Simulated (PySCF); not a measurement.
# Single-point calculation of AlH

System: AlH, multiplicity 5.
Method: UKS-revtpss/crenbl (PySCF 2.14.0).

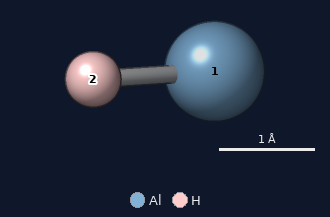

**Figure 1.** The structure (ball-and-stick view, seen at a tilt; atoms are numbered from 1 in the order of the input). Sticks mark near contacts.

### Input file
```python
from pyscf import gto, dft

mol = gto.M(
    atom='Al 0 0 0; H 0 0 1.515',
    basis='crenbl',
    ecp={'Al': 'crenbl'},
    charge=0,
    spin=4,
    verbose=4,
)
mf = dft.UKS(mol, xc='revtpss')
mf.kernel()
mf.mulliken_pop()
mf.dip_moment()
print('orbital energies (hartree):', [e[max(0, n-3):n+3].round(4) for e, n in zip(mf.mo_energy, mol.nelec)])
```

Run as:
```bash
python input.py
```

### What the program printed
```
PySCF version 2.14.0

[INPUT] verbose = 4
[INPUT] num. atoms = 2
[INPUT] num. electrons = 4
[INPUT] charge = 0
[INPUT] spin (= nelec alpha-beta = 2S) = 4
[INPUT] symmetry False subgroup None
[INPUT] Mole.unit = angstrom
[INPUT] Symbol           X                Y                Z      unit          X                Y                Z       unit  Magmom
[INPUT]  1 Al     0.000000000000   0.000000000000   0.000000000000 AA    0.000000000000   0.000000000000   0.000000000000 Bohr   0.0
[INPUT]  2 H      0.000000000000   0.000000000000   1.515000000000 AA    0.000000000000   0.000000000000   2.862935078716 Bohr   0.0

nuclear repulsion = 1.04787566518812
number of shells = 12
number of NR pGTOs = 20
number of NR cGTOs = 20
basis = crenbl
ecp = {'Al': 'crenbl'}

******** <class 'pyscf.dft.uks.UKS'> ********
method = UKS
initial guess = minao
damping factor = 0
level_shift factor = 0
DIIS = <class 'pyscf.scf.diis.CDIIS'>
diis_start_cycle = 1
diis_space = 8
diis_damp = 0
SCF conv_tol = 1e-09
SCF conv_tol_grad = None
SCF max_cycles = 50
direct_scf = True
direct_scf_tol = 1e-13
number electrons alpha = 4  beta = 0
XC library pyscf.dft.libxc version 7.0.0
    S. Lehtola, C. Steigemann, M. J.T. Oliveira, and M. A.L. Marques.,  SoftwareX 7, 1–5 (2018)
XC functionals = revtpss
    J. P. Perdew, A. Ruzsinszky, G. I. Csonka, L. A. Constantin, and J. Sun.,  Phys. Rev. Lett. 103, 026403 (2009)
    J. P. Perdew, A. Ruzsinszky, G. I. Csonka, L. A. Constantin, and J. Sun.,  Phys. Rev. Lett. 106, 179902 (2011)
    J. P. Perdew, A. Ruzsinszky, G. I. Csonka, L. A. Constantin, and J. Sun.,  Phys. Rev. Lett. 103, 026403 (2009)
    J. P. Perdew, A. Ruzsinszky, G. I. Csonka, L. A. Constantin, and J. Sun.,  Phys. Rev. Lett. 106, 179902 (2011)
radial grids:
    Treutler-Ahlrichs [JCP 102, 346 (1995); DOI:10.1063/1.469408] (M4) radial grids

becke partition: Becke, JCP 88, 2547 (1988); DOI:10.1063/1.454033
pruning grids: <function nwchem_prune>
grids dens level: 3
symmetrized grids: False
atomic radii adjust function: <function treutler_atomic_radii_adjust>
small_rho_cutoff = 0
Set gradient conv threshold to 3.16228e-05
tot grids = 28992
init E= -0.553559732704017

WARN: HOMO -0.098050564814951 >= LUMO -0.403291242086186

cycle= 1 E= -2.23255369473717  delta_E= -1.68  |g|= 0.105  |ddm|= 1.56
  HOMO = -0.163673780188  LUMO = 2.72978274394  gap/eV = 78.73496
cycle= 2 E= -2.24918634197941  delta_E= -0.0166  |g|= 0.0179  |ddm|= 0.491
  HOMO = -0.143133735162  LUMO = 1.94515508465  gap/eV = 56.82523
cycle= 3 E= -2.24983829013811  delta_E= -0.000652  |g|= 0.00105  |ddm|= 0.106
  HOMO = -0.144008357794  LUMO = 1.95063229612  gap/eV = 56.99808
cycle= 4 E= -2.24984017761829  delta_E= -1.89e-06  |g|= 3.6e-05  |ddm|= 0.00515
  HOMO = -0.144031842634  LUMO = 1.95077872487  gap/eV = 57.00270
cycle= 5 E= -2.24984017848112  delta_E= -8.63e-10  |g|= 2.47e-06  |ddm|= 0.000107
  HOMO = -0.144029107095  LUMO = 1.95081286633  gap/eV = 57.00355
```

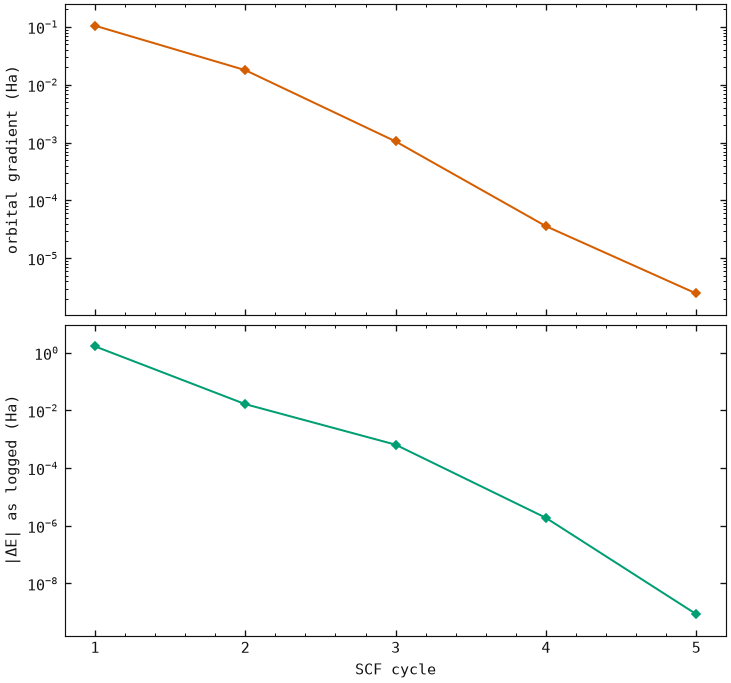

**Figure 2.** Convergence of the self-consistent field: orbital gradient and size of the energy change against the SCF cycle. The residual falls at every step.

```
Extra cycle  E= -2.24984017849272  delta_E= -1.16e-11  |g|= 6.98e-07  |ddm|= 1.87e-05
converged SCF energy = -2.24984017849272  <S^2> = 6  2S+1 = 5
 ** Mulliken pop       alpha | beta **
pop of  0 Al 3s       -0.00002 | 0.00000
pop of  0 Al 4s       -0.08355 | 0.00000
pop of  0 Al 5s        0.80936 | 0.00000
pop of  0 Al 6s        0.30067 | 0.00000
pop of  0 Al 3px      -0.00050 | 0.00000
pop of  0 Al 3py      -0.00050 | 0.00000
pop of  0 Al 3pz      -0.00023 | 0.00000
pop of  0 Al 4px      -0.00433 | 0.00000
pop of  0 Al 4py      -0.00433 | 0.00000
pop of  0 Al 4pz      -0.00105 | 0.00000
pop of  0 Al 5px       0.53452 | 0.00000
pop of  0 Al 5py       0.53452 | 0.00000
pop of  0 Al 5pz       0.17700 | 0.00000
pop of  0 Al 6px       0.47031 | 0.00000
pop of  0 Al 6py       0.47031 | 0.00000
pop of  0 Al 6pz       0.00903 | 0.00000
pop of  1 H 1s        0.00537 | 0.00000
pop of  1 H 2s        0.09662 | 0.00000
pop of  1 H 3s        0.51259 | 0.00000
pop of  1 H 4s        0.17420 | 0.00000
In total             4.00000 | 0.00000
 ** Mulliken atomic charges   ( Nelec_alpha | Nelec_beta ) **
charge of  0Al =     -0.21122  (     3.21122      0.00000 )
charge of  1H =      0.21122  (     0.78878      0.00000 )
Dipole moment(X, Y, Z, Debye): -0.00000,  0.00000,  2.47602
orbital energies (hartree): [array([-0.2656, -0.144 , -0.144 , -0.0041,  0.0529,  0.1499]), array([1.9508, 2.496 , 2.496 ])]
```

### Summary

| quantity | value |
| --- | --- |
| outcome | converged |
| SCF energy | −2.249840 hartree |
| dipole moment | 2.48 D |
| hardware | 1 CPU thread, shared host |
| wall time | 1.6 s |
